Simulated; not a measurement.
# Vibrational modes of AuTe₂

AuTe₂, trigonal, space group P3̄m1 (No. 164). The arrows show how the atoms move in three of the vibrations at the zone centre; half a period later all arrows turn round. Modes computed with LDA by linear response (a plane-wave cutoff of 1120 eV and 8 × 8 × 6 k-points).

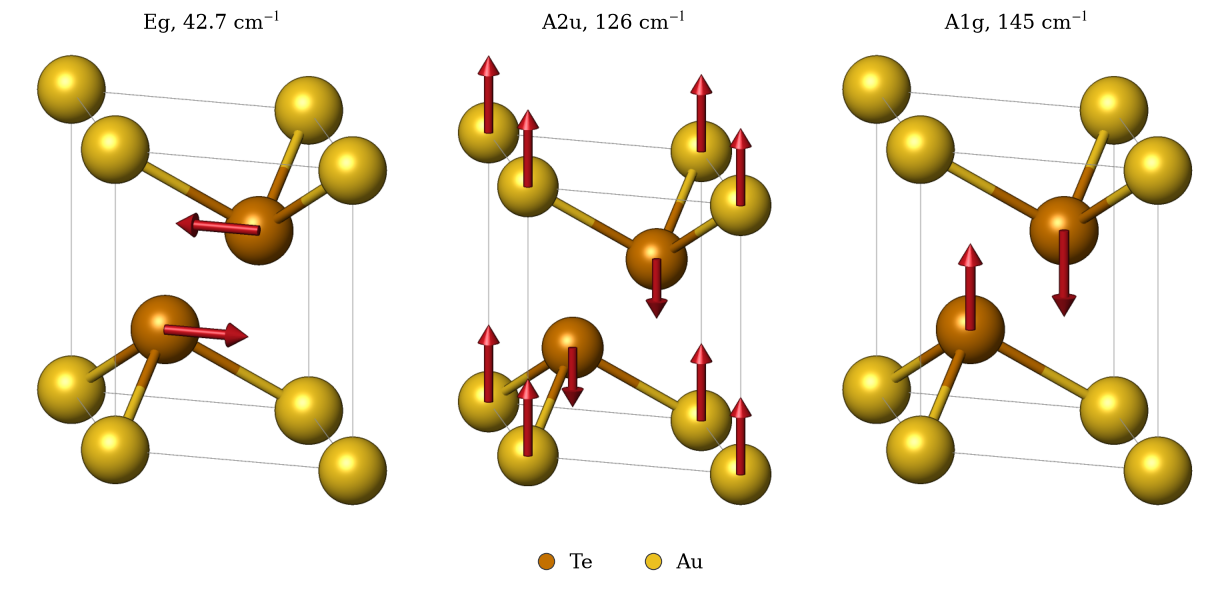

- The Eg mode at 42.7 cm⁻¹ is twofold, so the motion can also point elsewhere; in it the Au atom stays at rest and the Te atoms move.
- The A2u mode at 126 cm⁻¹: Au has 56 % of the kinetic energy.
- The A1g mode at 145 cm⁻¹: the Au atom stays at rest and the Te atoms move.

Run time: 1.7 min on 4 threads of Arm Neoverse V2, shared host (DFPT phonons, LDA, Te2Au, 3 atoms, k-mesh 8×8×6, cutoff 1120 eV).
